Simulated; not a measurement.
# Sharvin conductance of La (P6_3/mmc), part 2 of 2

Is La (P6_3/mmc) a good ballistic conductor along one low-index direction?

unnamed code; plane-wave DFT, PBE, fully relativistic PAW files, spin-orbit coupling; ballistic transport by layer matching (Landauer), zero bias.

So far. Step 2 (Ground state): The pressure of -0.086 GPa shows that this functional would shrink the cell, by an amount that the stiffness sets; the lattice is kept as given.

**3. Current along the normal of (001) (continued)**

Spin spinor, k parallel (0, 0); listed up to 1.482 Å⁻¹. Table of Im kz of the slowest decaying states by energy, zero at the Fermi level:

```
energy (eV)  decay 1 (Å⁻¹)  decay 2 (Å⁻¹)  decay 3 (Å⁻¹)  decay 4 (Å⁻¹)
     -0.270          0.226          0.265          0.680          0.695
     -0.234          0.223          0.262          0.674          0.690
     -0.198          0.219          0.258          0.669          0.684
     -0.162          0.216          0.254          0.663          0.679
     -0.126          0.213          0.250          0.658          0.673
     -0.090          0.210          0.244          0.652          0.668
     -0.054          0.207          0.238          0.646          0.662
     -0.018          0.204          0.231          0.640          0.657
      0.018          0.202          0.223          0.634          0.651
      0.054          0.201          0.212          0.628          0.645
      0.090          0.200          0.622          0.639          0.660
      0.126          0.194          0.616          0.633          0.652
      0.162          0.187          0.609          0.627          0.644
      0.198          0.179          0.603          0.621          0.635
      0.234          0.170          0.596          0.614          0.627
      0.270          0.161          0.589          0.608          0.618
```

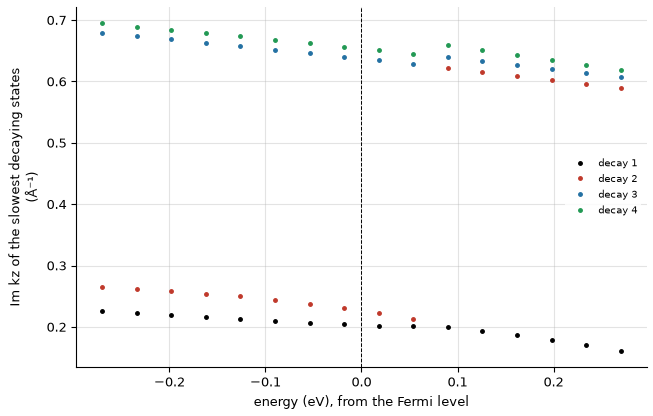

Im kz of the slowest decaying states, plotted against energy.

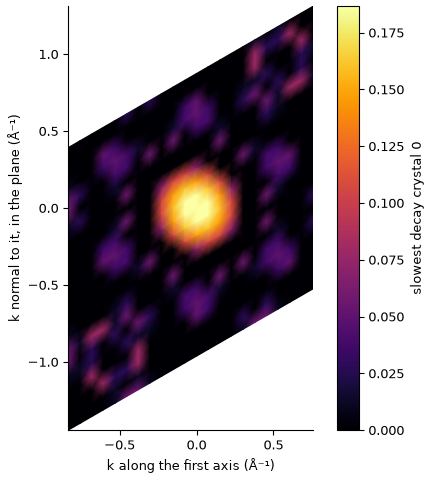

Slowest decay crystal 0 over k1 and k2. At -0.0180 eV from the Fermi level (the log's summary may quote the solved energy on the other side of it), spin spinor.

The program's largest error estimate for it is 11 %, from the k-mesh.

By hand: G/A = G0 N/A = 7.748×10⁻⁵ S × 0.8998 / 12.31×10⁻²⁰ m² = 0.566×10¹⁵ S/m², with N the thermal mean of the channels per spin.

**4. Current along the normal of (001), with changed settings**

A repeat with a deliberate mistake in the input, to see how the program answers it.

This step: plane-wave DFT, PBE, fully relativistic PAW files, spin-orbit coupling; ballistic transport by layer matching (Landauer), zero bias; changed: output.transmission.de = 0.2, output.transmission.e_range = [-2, 2], scf.max_iter = 50.

The input, input.yaml:

```yaml
crystal:
  lattice:
    - [3.77, 0.0, 0.0]
    - [-1.885, 3.2649157723, 0.0]
    - [0.0, 0.0, 12.159]
  atoms:
    - { symbol: La, position: [0.0, 0.0, 0.0] }
    - { symbol: La, position: [0.3333333333, 0.6666666667, 0.25] }
    - { symbol: La, position: [0.0, 0.0, 0.5] }
    - { symbol: La, position: [0.6666666667, 0.3333333333, 0.75] }
hamiltonian:
  xc: pbe
  pseudopotentials: { kind: paw_fr }
scf:
  occupations: { method: fermi_dirac, width: 0.1 }
  max_iter: 50
magnetization:
  noncollinear: true
  spin_orbit: true
kpoints:
  mp_grid: { grid: [12, 12, 4] }
output:
  transmission: { leads: [[0, 0]], kmesh: [22, 22], e_range: [-2, 2], de: 0.2 }
```

On the command line:

```sh
$ dft run input.yaml --threads 4 --pin off --max-ram 8192MiB --backend cpu --events-out ev --progress --plain --runs-dir out
```

Numbers of over 12 decimals in the logs are rounded to 6 here.

Output:

```text
[...]
Crystal: 4 atoms, lattice volume = 149.662 Å³
Basis set: ecut = 420 eV, 2933 PW (Γ)
Bands: 54, of which v1, the nominal top of the filled ones, is band 44 counted from 1 (43 counted from 0)
Symmetry: 24 space group operations + 24 with time reversal
[...]
k-points: 57 of 576
Projection manifold: j_resolved (fully-relativistic pseudo-atomic orbitals)
[...]
SCF iter   1: F=—  HF=-25022.067781 eV  |F-HF|=—  |Δ(HF+E_count)|=         —  Δρ=2.12e-2  dr2=7.70e-1  dr2_m=0.00e0 (ungated)  ethr=3.10e-3  |M|=0.00e0 ∫|m|=0.00e0 μB  |m|>n=0.0e0 m-floor=0.0e0 τ_xc=0.0e0  β_m=0.30  ⟨swp⟩=5.3  Hψ=10142  notcnv=0
[...]
SCF iter   7: F=-25021.748772 eV  HF=-25021.748772 eV  |F-HF|=1.79e-8  |Δ(HF+E_count)|=   9.93e-7  Δρ=4.29e-6  dr2=4.22e-8  dr2_m=0.00e0 (ungated)  ethr=2.27e-10  |M|=0.00e0 ∫|m|=0.00e0 μB  |m|>n=0.0e0 m-floor=0.0e0 τ_xc=0.0e0  ⟨swp⟩=9.5  Hψ=8282  notcnv=0
SCF 1 converged in 7 iterations: F = -25021.748772 eV  dr2 = 4.22e-8
[...]
transmission: 102 of 884 steps passed
transmission: 187 of 884 steps passed
[...]
transmission: 884 of 884 steps passed
SCF converged after 7 iterations
Magnetization: |M| = 0.0000 μB,  M = (+0.0000, +0.0000, +0.0000) μB
Absolute magnetization: 0.0000 μB (∫|m|)
  site 0: m = (+0.0000, +0.0000, +0.0000) μB, |m| = 0.0000 μB  (R = 1.54 Å)
  site 1: m = (+0.0000, +0.0000, +0.0000) μB, |m| = 0.0000 μB  (R = 1.54 Å)
  site 2: m = (+0.0000, +0.0000, +0.0000) μB, |m| = 0.0000 μB  (R = 1.54 Å)
  site 3: m = (+0.0000, +0.0000, +0.0000) μB, |m| = 0.0000 μB  (R = 1.54 Å)
Free energy (F): -25021.748772 eV
[...]
Internal energy: -25021.530101 eV  (E = F + TS)
E sigma→0 (E₀):  -25021.639437 eV
Entropy (-TS):   -0.218672 eV (-54.668 meV/atom)
Fermi energy:    10.939716 eV
[...]
--- Band table (eV; the first three rows and the last of 57) ---
  k-point 0: bands = [... 40 lower, 11.4307, 11.4307, 11.5536, 11.5536, 12.1377, 12.1377, 12.1689, 12.1689, ... 6 higher]
  k-point 1: bands = [... 40 lower, 11.5037, 11.5037, 11.7706, 11.7706, 11.9706, 11.9706, 12.1565, 12.1565, ... 6 higher]
  k-point 2: bands = [... 40 lower, 11.7194, 11.7194, 11.7194, 11.7194, 12.1311, 12.1311, 12.1311, 12.1311, ... 6 higher]
  k-point 56: bands = [... 40 lower, 10.8442, 10.8442, 10.8725, 10.8725, 10.9532, 10.9532, 11.0054, 11.0054, ... 6 higher]
--- Transmission ---
  basis      : 109 plane waves across, 17 finite elements along
  points     : 52, standing for a mesh of 22 x 22
[...]
crystal 0  : La4, at the sites [0, 0], period 12.1590 Å: whole cells are its period
[...]
channels       : 2.045455e0 of both spins
    conductance    : none, the energies end too early or step too widely for 300 K: set another output.transmission.e_range or a lower de, or, where they end at an eighth of basis.ecutwfc, a higher one
    slowest decay  : 0.0248 /Å at (0.3182, 0.0455)
```

It took 4.8 min on 4 threads of Intel Xeon 6975P-C (Granite Rapids), shared host; peak memory 1.5 GiB; 14 min of CPU time.

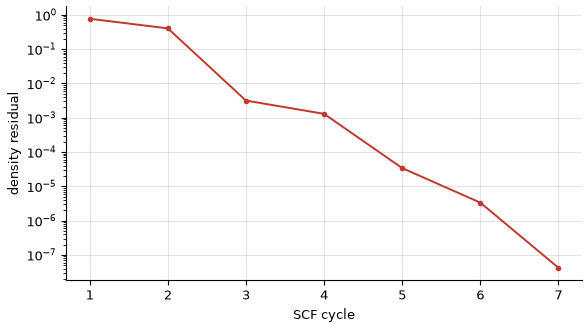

Residual by cycle in this run.

The run finished. A setting was moved off its sound value on purpose, so it serves as a test and not as the result.

The fault put into the input: an energy step too wide for a conductance (output.transmission.de = 0.2 and output.transmission.e_range = [-2, 2]).

**5. Results**

* Sharvin conductance along the normal of (001): 5.7e14 S/m²

What this shows: La (P6_3/mmc) conducts ballistically at 0.57×10¹⁵ S/m² along the one direction obtained, below copper's free-electron value, G0 k_F²/4π = 1.14×10¹⁵ S/m² for k_F = 1.36 Å⁻¹. One direction alone gave a result, so the anisotropy and an average ρλ aren't obtained. A ballistic conductance counts channels; it says nothing of how often electrons scatter. The program's error estimate for the conductance, leads' steps apart, is near 11 %.

[Logs are printed without paths, hosts, clocks, repeated set-up lines and the standing remarks that a program may print on its own settings, such as how far it seeks lower states.]

[Hosts, paths, dates, database ids (printed as entryN), source tags and the programs' standing remarks are cut or masked in the printed files.]
